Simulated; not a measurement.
# The band structure of PdS₂

A single layer of PdS₂ with a rectangular cell, 1.3 Å from its lowest to its highest nuclei, a = 5.359 Å and b = 5.474 Å in the plane. The plot shows bands calculated with the PBEsol functional (a plane-wave cutoff of 420 eV and 4 × 4 × 1 k-points). Dots are the computed points. Zero is the top of the valence band.

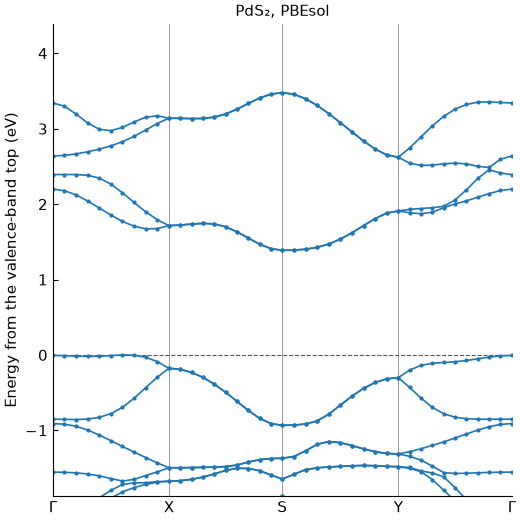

Along this path the valence-band top lies between X and Γ (about 40 % of the way from X) and the conduction-band bottom at S. The gap between them is 1.39 eV and indirect; the smallest vertical gap is 1.70 eV, between X and Γ (about 20 % of the way from X). PBEsol as a rule gives too small a gap, so the measured one is probably larger. The run leaves out spin–orbit coupling, which splits some of these bands by up to a few tenths of an eV.

```
point  highest filled (eV)  lowest empty (eV)  difference (eV)
    Γ                −0.01               2.20             2.21
    X                −0.18               1.72             1.89
    S                −0.93               1.39             2.32
    Y                −0.30               1.91             2.21
```

Run time: 15 s on 4 threads of Arm Neoverse V1, shared host (SCF and bands, PBEsol, PdS2, 6 atoms, k-mesh 4×4×1, cutoff 420 eV).
